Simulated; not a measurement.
# LuBi: vibrational heat capacity

LuBi (space group Fm3̄m, No. 225), a = 6.060 Å. The phonons behind the curve were computed with LDA by density-functional perturbation theory on 4 × 4 × 4 wavevectors (a plane-wave cutoff of 420 eV and 16 × 16 × 16 k-points), at the computed lattice constants.

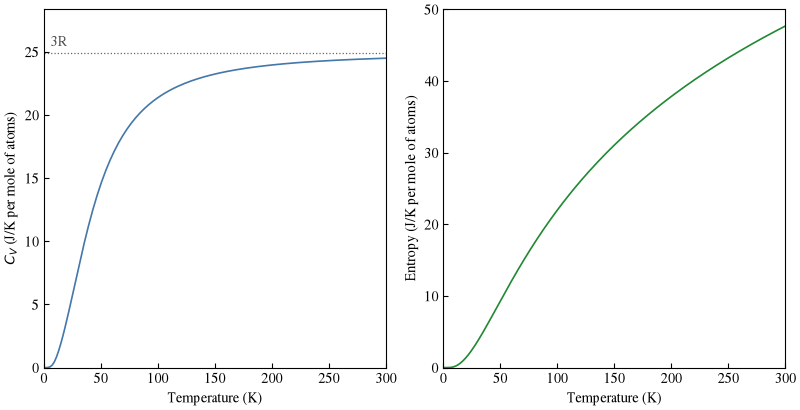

At 300 K the heat capacity is 24.5 J/K per mole of atoms, 98 % of the classical 3R = 24.9. It passes half of the classical value at 43 K. The highest phonon frequency is 134 cm⁻¹, which corresponds to 193 K: far below that temperature the stiffest modes are hardly excited. The vibrational entropy at 300 K is 47.7 J/K per mole of atoms. The calculation is harmonic and at constant volume, so a measured heat capacity at constant pressure lies somewhat higher at high temperature.

The structure is taken as given: this run doesn't tell whether it is the form that the compound takes at room conditions.

Cost of the run (DFPT phonons, LDA, LuBi, 2 atoms, k-mesh 16×16×16, cutoff 420 eV, q-mesh 4×4×4): 14 min of wall time on 8 threads of Arm Neoverse V2, shared host.
